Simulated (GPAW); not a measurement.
**Cost against accuracy in the optics of Mg2NCl**

Aim: to see which settings the spectrum of Mg2NCl depends on, and what each costs.

Program: GPAW 26.7.0. Level of theory: DFT, PBE, plane-wave PAW (GPAW data sets), scalar-relativistic, RPA, optical limit. Results are calculated unless marked as measured.

### Step 1. Starting point

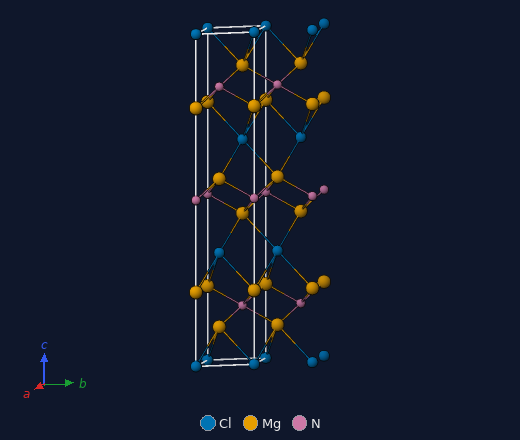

The cell as given, slightly off an axis (chlorine blue, magnesium orange, nitrogen pink). 1×2×1 cells are drawn. This picture shows the conventional cell, with its axes. Bonds to atoms that aren't drawn are left out. Some periodic images of atoms are drawn too.

### Step 2. Ground state

The self-consistent density comes first; it also tells whether there is a gap, which decides the occupations and the need for a Drude term.

This step: DFT, PBE, plane-wave PAW (GPAW data sets), scalar-relativistic, ground state (GPAW 26.7.0).

Input file gs.py:

```python
from ase import Atoms
from ase.dft.bandgap import bandgap
from gpaw import GPAW, PW, FermiDirac

atoms = Atoms(['Cl', 'Mg', 'Mg', 'N'],
              cell=[[1.660666616095, 0.958786317820, 6.002977000003],
                    [-1.660666616095, 0.958786317820, 6.002977000003],
                    [0.000000000000, -1.917572635690, 6.002976999995]],
              scaled_positions=[[0.000000000000, 0.000000000000, 0.000000000000],
                                [0.777185000000, 0.777185000000, 0.777185000000],
                                [0.222815000000, 0.222815000000, 0.222815000000],
                                [0.500000000000, 0.500000000000, 0.500000000000]],
              pbc=[True, True, True])
atoms.calc = GPAW(mode=PW(450), xc='PBE', kpts={'size': (8, 8, 8), 'gamma': True},
                  occupations=FermiDirac(0.05), maxiter=150, txt='gs.txt')
print('energy (eV)', atoms.get_potential_energy())
print('Fermi level (eV)', atoms.calc.get_fermi_level())
print('valence electrons', atoms.calc.get_number_of_electrons())
print('gap (eV)', bandgap(atoms.calc, output=None)[0])
print('direct gap (eV)', bandgap(atoms.calc, direct=True, output=None)[0])
atoms.calc.write('gs.gpw')
```

Command:

```
$ OMP_NUM_THREADS=1 python gs.py
```

Numbers of over 12 decimals in the logs are rounded to 6 here.

What it wrote:

```text
__  _  _
 | _ |_)|_||  |
 |__||  | ||/\| - 26.7.0

Versions:
  Python: 3.12.14
  ASE:    3.29.0
  Numpy:  2.5.5
  Scipy:  1.18.1
  Libxc:  7.0.0

Input parameters:
  mode=PW(ecut=450.000000),
  kpts=MonkhorstPack(size=(8, 8, 8), gamma=True),
  maxiter=150,
  occupations=Occupations(name='fermi-dirac', width=0.05, fixmagmom=False),
  xc=XC(name='PBE')

Diagonalizing LCAO Hamiltonian
Converting LCAO to pw mode

       Mg
[...]
|         22 |        15.413 |     0.000 |
|         23 |        17.073 |     0.000 |

Gap: 2.162 eV
Transition (v -> c):
  (s=0, k=5, n=15, [0.12, 0.12, 0.12]) -> (s=0, k=0, n=16, [0.00, 0.00, 0.00])
Direct/indirect transitions are different
Direct gap: 2.169 eV
Transition at: (s=0, k=0, n=15, [0.00, 0.00, 0.00])

--- standard output ---
energy (eV) -16.942780
Fermi level (eV) 6.293616
valence electrons 32.0
gap (eV) 2.162270
direct gap (eV) 2.169102
[key lines of the parts left out:]
Converged in 10 steps
Free energy:     -16.942780
dipole moment: (-0.000000, 0.000000, -67.463516)  # |e|*Ang
```

It took 37 s on 1 thread of Intel Xeon 6975P-C (Granite Rapids), shared host; peak memory 0.23 GiB.

Read-outs, printed or worked out from the files:

| Property | Result |
| --- | --- |
| energy | -16.94 eV |
| Fermi energy | 6.294 eV |
| gap on the k-mesh | 2.162 eV |
| direct gap on the mesh | 2.169 eV |
| electrons | 32 |

There is a gap, 2.16 eV on this mesh (points off the mesh can give less), so no carriers' term is needed.

### Step 3. Bands for the response

The response needs many more empty bands than the density does.

This step: DFT, PBE, plane-wave PAW (GPAW data sets), scalar-relativistic, bands at fixed density (GPAW 26.7.0).

Input file nscf.py:

```python
from ase.dft.bandgap import bandgap
from gpaw import GPAW, FermiDirac

calc = GPAW('gs.gpw').fixed_density(kpts={'size': (10, 10, 10), 'gamma': True}, nbands=51, convergence={'bands': 45},
                                    occupations=FermiDirac(0.001), txt='nscf.txt')
print('gap (eV)', bandgap(calc, output=None)[0])
print('direct gap (eV)', bandgap(calc, direct=True, output=None)[0])
print('top band over the Fermi level (eV)', min(calc.get_eigenvalues(kpt=k)[44] for k in range(len(calc.get_ibz_k_points()))) - calc.get_fermi_level())
calc.write('full.gpw', mode='all')
```

Command:

```
$ OMP_NUM_THREADS=1 python nscf.py
```

What it wrote:

```text
Diagonalizing LCAO Hamiltonian
Converting LCAO to pw mode
convergence criteria:
- Maximum integral of absolute [eigenst]ate change: 4e-08 eV^2 / valence electron
maximum number of iterations: 150

SCF iterations
|iter     |      energy | eigst |  dens |
|iter:   1||             | +3.34 |       |
|iter:   2||             | +2.30 |       |
|iter:   3||             | +1.46 |       |
[...]
|iter:  11||             | -6.12 |       |
|iter:  12||             | -7.01 |       |
|iter:  13||             | -7.53c|       |
SCF steps: 13
  __  _  _
 | _ |_)|_||  |
 |__||  | ||/\| - 26.7.0

Versions:
  Python: 3.12.14
  ASE:    3.29.0
  Numpy:  2.5.5
  Scipy:  1.18.1
  Libxc:  7.0.0

Input parameters:
  mode=PW(ecut=450.000000),
  convergence={'bands': 45},
  gpts=array([32, 32, 32]),
  kpts=MonkhorstPack(size=(10, 10, 10), gamma=True),
  maxiter=150,
  nbands=51,
  occupations=Occupations(name='fermi-dirac', width=0.001, fixmagmom=False),
  parallel={},
  xc=XC(name='PBE')

--- standard output ---
gap (eV) 2.161000
direct gap (eV) 2.169102
top band over the Fermi level (eV) 27.285532
```

Run time: 2.3 min. Hardware: 1 thread; peak memory 0.36 GiB.

This step gave:

- gap on the k-mesh: 2.161 eV

### Step 4. Dielectric function, RPA

Transitions between filled and empty bands, summed over the zone, give the optical response, so mesh, band count and broadening shape it.

The induced potential is part of this response.

This step: DFT, PBE, plane-wave PAW (GPAW data sets), scalar-relativistic, RPA, optical limit (GPAW 26.7.0).

Input file df.py:

```python
from gpaw.response.df import DielectricFunction

df = DielectricFunction('full.gpw', frequencies={'type': 'nonlinear', 'domega0': 0.03, 'omega2': 8},
                        ecut=50,
                        eta=0.15,
                        nbands=45,
                        txt='df.txt')
for direction in ['x', 'z']:
    df.get_dielectric_function(xc='RPA', direction=direction, filename=f'df_{direction}.csv')
```

Command:

```
$ OMP_NUM_THREADS=1 python df.py
```

What it wrote:

```text
Using integrator: PointIntegrator
NonLinearFrequencyDescriptor(from 0.000 to 106.549 eV, 546 points)
Nonperiodic BCs:  [False False False]
Using integrator: PointIntegrator
NonLinearFrequencyDescriptor(from 0.000 to 106.549 eV, 546 points)
Nonperiodic BCs:  [False False False]

Calculating chi0 body with:
    Ground state adapter containing:
    Number of spins: 1
    Number of kpoints: 1000
    Number of irreducible kpoints: 116
    Number of completely occupied states: 16
    Number of partially occupied states: 16

    Linear response parametrization:
[...]
Calculating chi0 optical extensions with:
    Ground state adapter containing:
    Number of spins: 1
    Number of kpoints: 1000
    Number of irreducible kpoints: 116
    Number of completely occupied states: 16
    Number of partially occupied states: 16

    Linear response parametrization:
    Number of frequency points: 546
    Planewave cutoff: 50.0
    Number of bands: 45
    Number of planewaves: 43
    Broadening (eta): 0.15
Integrating chi0 head and wings.

Symmetries of q_c:
    Direct symmetries (Uq -> q): 12
    Indirect symmetries (TUq -> q): 0
In total 12 allowed symmetries.

116 groups of equivalent kpoints. 88.4% reduction.

Integral kind: spectral function wings
```

Wall time 44 s (1 thread); peak memory 0.32 GiB.

This step gave:

| Item | Value |
| --- | --- |
| electronic dielectric constant ε∞, mean over x, y and z (by symmetry where fewer were run) | 4.377 |
| centre of weight of the strongest loss peak in the window | 19.14 eV |

The Im ε has structure finer than the step of the table below, so its rows give means over 2 eV, whole bins alone (the curve runs from 0 to 27.1 eV). Peaks (eV: height): E ∥ x 5.9: 3.83, 7.6: 4.11, 10.0: 4.49; E ∥ z 5.4: 7.38.

Sum at mesh points, not converged in k; values under the direct gap are tails of Lorentzian lines. Table of Im ε by photon energy; means over each step:

```tsv
photon energy (eV)	E ∥ x	E ∥ z
2	0.353	0.0970
4	1.66	1.97
6	3.56	6.00
8	3.67	3.98
10	3.84	2.82
12	2.69	2.00
14	1.93	1.87
16	0.976	0.839
18	0.590	0.552
20	0.379	0.393
22	0.333	0.337
24	0.370	0.316
26	0.324	0.260
```

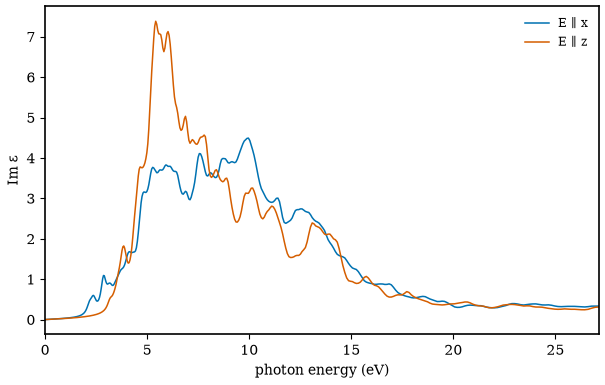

Im ε against photon energy.

### Step 5. Local-field cutoff, 100 eV

The size of the dielectric matrix is changed.

Input file df.py:

```python
from gpaw.response.df import DielectricFunction

df = DielectricFunction('full.gpw', frequencies={'type': 'nonlinear', 'domega0': 0.03, 'omega2': 8},
                        ecut=100,
                        eta=0.15,
                        nbands=45,
                        txt='df.txt')
for direction in ['z']:
    df.get_dielectric_function(xc='RPA', direction=direction, filename=f'df_{direction}.csv')
```

Command:

```
$ OMP_NUM_THREADS=1 python df.py
```

What it wrote:

```text
Using integrator: PointIntegrator
NonLinearFrequencyDescriptor(from 0.000 to 106.549 eV, 546 points)
Nonperiodic BCs:  [False False False]
Using integrator: PointIntegrator
NonLinearFrequencyDescriptor(from 0.000 to 106.549 eV, 546 points)
Nonperiodic BCs:  [False False False]

Calculating chi0 body with:
    Ground state adapter containing:
    Number of spins: 1
    Number of kpoints: 1000
    Number of irreducible kpoints: 116
    Number of completely occupied states: 16
    Number of partially occupied states: 16

    Linear response parametrization:
[...]
Calculating chi0 optical extensions with:
    Ground state adapter containing:
    Number of spins: 1
    Number of kpoints: 1000
    Number of irreducible kpoints: 116
    Number of completely occupied states: 16
    Number of partially occupied states: 16

    Linear response parametrization:
    Number of frequency points: 546
    Planewave cutoff: 100.0
    Number of bands: 45
    Number of planewaves: 135
    Broadening (eta): 0.15
Integrating chi0 head and wings.

Symmetries of q_c:
    Direct symmetries (Uq -> q): 12
    Indirect symmetries (TUq -> q): 0
In total 12 allowed symmetries.

116 groups of equivalent kpoints. 88.4% reduction.

Integral kind: spectral function wings
```

Elapsed: 47 s, on 1 thread; peak memory 0.75 GiB.

Numbers from this step:

```
centre of weight of the main loss peak, E along z : 18.65 eV
electronic dielectric constant ε∞ along z         : 4.539
```

The runs together. Table of Im ε by photon energy; read off at these points:

```tsv
photon energy (eV)	base run	local-field cutoff, 100 eV
0.0	0	0
2.0	0.0760	0.0732
4.0	1.50	1.41
5.4	7.34	6.92
6.0	7.11	7.10
8.0	3.85	3.90
10.0	3.16	3.19
12.0	1.54	1.55
13.1	2.39	2.39
14.0	2.09	2.05
16.0	0.914	0.917
18.0	0.589	0.605
20.0	0.389	0.390
22.0	0.299	0.299
24.0	0.314	0.308
26.0	0.253	0.252
```

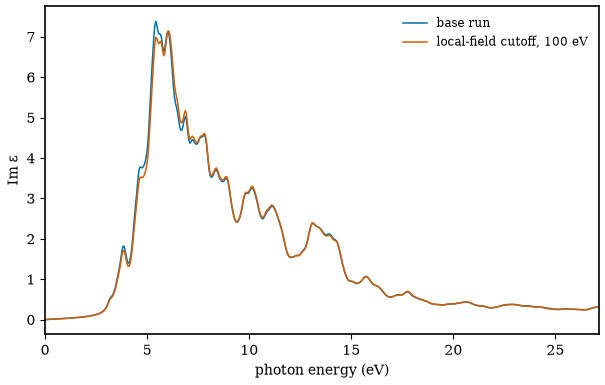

Im ε, plotted against photon energy.

ε∞ along z goes from 4.58 to 4.54, at about the same cost with the bands' step included (this step alone took 47 s, against 44 s). The two runs hold different numbers of directions, so their times don't compare closely.

### Step 6. A changed input

In this try the input is made faulty on purpose, to show what that does.

Input file df.py:

```python
from gpaw.response.df import DielectricFunction

df = DielectricFunction('full.gpw', frequencies={'type': 'nonlinear', 'domega0': 0.03, 'omega2': 8},
                        ecut=50,
                        eta=2.0,
                        nbands=45,
                        txt='df.txt')
for direction in ['x']:
    df.get_dielectric_function(xc='RPA', direction=direction, filename=f'df_{direction}.csv')
```

Command:

```
$ OMP_NUM_THREADS=1 python df.py
```

What it wrote:

```text
Using integrator: PointIntegrator
NonLinearFrequencyDescriptor(from 0.000 to 106.549 eV, 546 points)
Nonperiodic BCs:  [False False False]
Using integrator: PointIntegrator
NonLinearFrequencyDescriptor(from 0.000 to 106.549 eV, 546 points)
Nonperiodic BCs:  [False False False]

Calculating chi0 body with:
    Ground state adapter containing:
    Number of spins: 1
    Number of kpoints: 1000
    Number of irreducible kpoints: 116
    Number of completely occupied states: 16
    Number of partially occupied states: 16

    Linear response parametrization:
    q_c: [0.0, 0.0, 0.0]
    Number of frequency points: 546
    Planewave cutoff: 50.0
    Number of bands: 45
    Number of planewaves: 43
    Broadening (eta): 2.0

Integrating chi0 body.

Symmetries of q_c:
    Direct symmetries (Uq -> q): 12
    Indirect symmetries (TUq -> q): 0
In total 12 allowed symmetries.

116 groups of equivalent kpoints. 88.4% reduction.

Integral kind: spectral function

Calculating chi0 optical extensions with:
    Ground state adapter containing:
    Number of spins: 1
    Number of kpoints: 1000
    Number of irreducible kpoints: 116
    Number of completely occupied states: 16
    Number of partially occupied states: 16

    Linear response parametrization:
    Number of frequency points: 546
    Planewave cutoff: 50.0
    Number of bands: 45
    Number of planewaves: 43
    Broadening (eta): 2.0
Integrating chi0 head and wings.

Symmetries of q_c:
    Direct symmetries (Uq -> q): 12
    Indirect symmetries (TUq -> q): 0
In total 12 allowed symmetries.

116 groups of equivalent kpoints. 88.4% reduction.

Integral kind: spectral function wings
```

The job ended after 44 s (1 thread; peak memory 0.32 GiB).

The run finished. A setting was moved off its sound value on purpose, so it serves as a test and not as the result.

The fault put into the input: a broadening of electronvolts.

The base run's input doesn't have this fault.

ε∞ along x goes from 4.27 to 3.97 and the centre of weight of the strongest loss peak goes from 19.1 to 20.1 eV, at about the same cost with the bands' step included (this step alone took 44 s, against 44 s). The lines are 2 eV wide here and 0.15 eV there, which moves peaks by itself.

The Im ε has structure finer than the step of the table below, so its rows give means over 2 eV, whole bins alone (the curve runs from 0 to 27.1 eV). Peaks (eV: height): sound run 5.9: 3.83, 7.6: 4.11, 10.0: 4.49; this run 9.0: 2.76.

The runs together. The Im ε by photon energy; means over each step:

```tsv
photon energy (eV)	sound run	this run
2	0.353	0.598
4	1.66	1.47
6	3.56	2.32
8	3.67	2.69
10	3.84	2.67
12	2.69	2.23
14	1.93	1.68
16	0.976	1.14
18	0.590	0.774
20	0.379	0.558
22	0.333	0.449
24	0.370	0.397
26	0.324	0.351
```

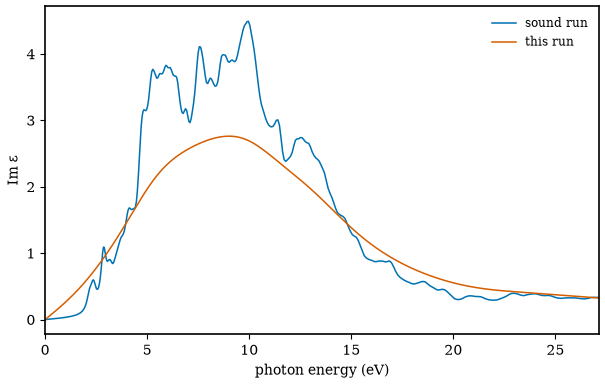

Im ε, plotted against photon energy.

### Step 7. Fewer bands

The geometry of step 4 again, with the band count changed.

How many empty bands does the window need?

Edit df.py of step 6 so:

```diff
@@ -4,4 +4,4 @@
                         ecut=50,
-                        eta=2.0,
-                        nbands=45,
+                        eta=0.15,
+                        nbands=25,
                         txt='df.txt')
```

Command:

```
$ OMP_NUM_THREADS=1 python df.py
```

What it wrote:

```text
Using integrator: PointIntegrator
NonLinearFrequencyDescriptor(from 0.000 to 89.005 eV, 530 points)
Nonperiodic BCs:  [False False False]
Using integrator: PointIntegrator
NonLinearFrequencyDescriptor(from 0.000 to 89.005 eV, 530 points)
Nonperiodic BCs:  [False False False]

Calculating chi0 body with:
    Ground state adapter containing:
    Number of spins: 1
    Number of kpoints: 1000
    Number of irreducible kpoints: 116
    Number of completely occupied states: 16
    Number of partially occupied states: 16

    Linear response parametrization:
    q_c: [0.0, 0.0, 0.0]
[...]
Calculating chi0 optical extensions with:
    Ground state adapter containing:
    Number of spins: 1
    Number of kpoints: 1000
    Number of irreducible kpoints: 116
    Number of completely occupied states: 16
    Number of partially occupied states: 16

    Linear response parametrization:
    Number of frequency points: 530
    Planewave cutoff: 50.0
    Number of bands: 25
    Number of planewaves: 43
    Broadening (eta): 0.15
Integrating chi0 head and wings.

Symmetries of q_c:
    Direct symmetries (Uq -> q): 12
    Indirect symmetries (TUq -> q): 0
In total 12 allowed symmetries.

116 groups of equivalent kpoints. 88.4% reduction.

Integral kind: spectral function wings
```

Wall time 21 s (1 thread); peak memory 0.31 GiB.

This step gave:

- electronic dielectric constant ε∞ along x: 4.190

The runs together. The Im ε by photon energy; read off at these points:

```tsv
photon energy (eV)	base run	fewer bands
0.0	0	0
2.0	0.236	0.235
4.0	1.55	1.54
6.0	3.80	3.81
7.6	4.10	4.13
8.0	3.58	3.59
10.0	4.45	4.37
12.0	2.45	-
14.0	1.87	-
16.0	0.891	-
18.0	0.539	-
20.0	0.330	-
22.0	0.292	-
24.0	0.388	-
26.0	0.325	-
```

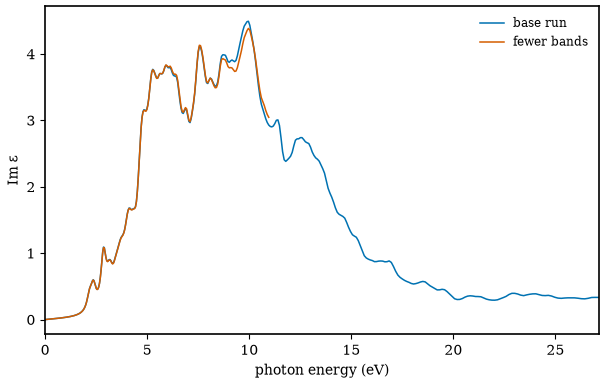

Im ε against photon energy.

ε∞ along x goes from 4.27 to 4.19, at about the same cost with the bands' step included (this step alone took 21 s, against 44 s). The two runs hold different numbers of directions, so their times don't compare closely.

### Step 8. Bootstrap kernel with scissors of 1.5 eV

The bootstrap kernel takes its long-range strength from the dielectric function itself, with no typed parameter.

This step: DFT, PBE, plane-wave PAW (GPAW data sets), scalar-relativistic, linear-response TDDFT with the bootstrap kernel, optical limit (GPAW 26.7.0).

Input file df.py:

```python
from gpaw.response.df import DielectricFunction

df = DielectricFunction('full.gpw', frequencies={'type': 'nonlinear', 'domega0': 0.03, 'omega2': 8},
                        ecut=50,
                        eta=0.15,
                        nbands=45,
                        eshift=1.5,
                        txt='df.txt')
for direction in ['x']:
    df.get_dielectric_function(xc='Bootstrap', direction=direction, filename=f'df_{direction}.csv')
```

Command:

```
$ OMP_NUM_THREADS=1 python df.py
```

What it wrote:

```text
Using integrator: PointIntegrator
NonLinearFrequencyDescriptor(from 0.000 to 106.549 eV, 546 points)
Nonperiodic BCs:  [False False False]
Using integrator: PointIntegrator
NonLinearFrequencyDescriptor(from 0.000 to 106.549 eV, 546 points)
Nonperiodic BCs:  [False False False]

Calculating chi0 body with:
    Ground state adapter containing:
    Number of spins: 1
    Number of kpoints: 1000
    Number of irreducible kpoints: 116
    Number of completely occupied states: 16
    Number of partially occupied states: 16

    Linear response parametrization:
[...]
Calculating chi0 optical extensions with:
    Ground state adapter containing:
    Number of spins: 1
    Number of kpoints: 1000
    Number of irreducible kpoints: 116
    Number of completely occupied states: 16
    Number of partially occupied states: 16

    Linear response parametrization:
    Number of frequency points: 546
    Planewave cutoff: 50.0
    Number of bands: 45
    Number of planewaves: 43
    Broadening (eta): 0.15
Integrating chi0 head and wings.

Symmetries of q_c:
    Direct symmetries (Uq -> q): 12
    Indirect symmetries (TUq -> q): 0
In total 12 allowed symmetries.

116 groups of equivalent kpoints. 88.4% reduction.

Integral kind: spectral function wings
```

Wall time 45 s (1 thread); peak memory 0.32 GiB.

This step gave:

| Property | Result |
| --- | --- |
| electronic dielectric constant ε∞ along x | 4.416 |
| centre of weight of the strongest loss peak in the window | 20.51 eV |

The Im ε has structure finer than the step of the table below, so its rows give means over 2 eV, whole bins alone (the curve runs from 0 to 27.1 eV). Peaks (eV: height): base run 5.9: 3.83, 7.6: 4.11, 10.0: 4.49; bootstrap kernel with scissors of 1.5 eV 6.7: 6.28, 9.0: 5.10.

The runs together. The Im ε by photon energy; means over each step:

```tsv
photon energy (eV)	base run	bootstrap kernel with scissors of 1.5 eV
2	0.353	0.0590
4	1.66	1.08
6	3.56	4.43
8	3.67	4.64
10	3.84	4.25
12	2.69	3.16
14	1.93	2.17
16	0.976	1.28
18	0.590	0.711
20	0.379	0.464
22	0.333	0.322
24	0.370	0.325
26	0.324	0.343
```

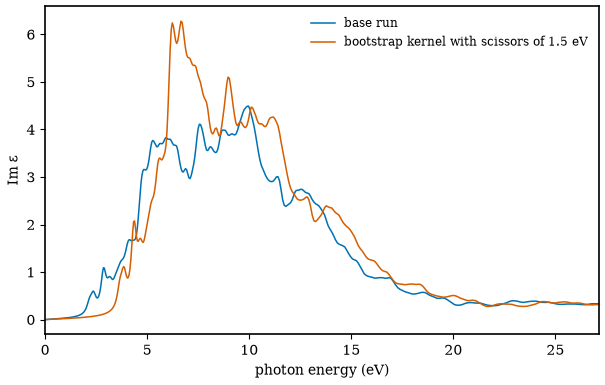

Im ε, plotted against photon energy.

ε∞ along x goes from 4.27 to 4.42 and the centre of weight of the strongest loss peak goes from 19.1 to 20.5 eV, at about the same cost with the bands' step included (this step alone took 45 s, against 44 s). Kernel and scissors change together here, so their effects are mixed. The two runs hold different numbers of directions, so their times don't compare closely.

(Continued in part 2 of 2.)

[Machine, clock and banner lines and Python warnings are left out of the logs.]

[Logs are printed without paths, hosts, clocks, repeated set-up lines and the standing remarks that a program may print on its own settings, such as how far it seeks lower states.]

[Hosts, paths, dates, database ids (printed as entryN), source tags and the programs' standing remarks are cut or masked in the printed files.]
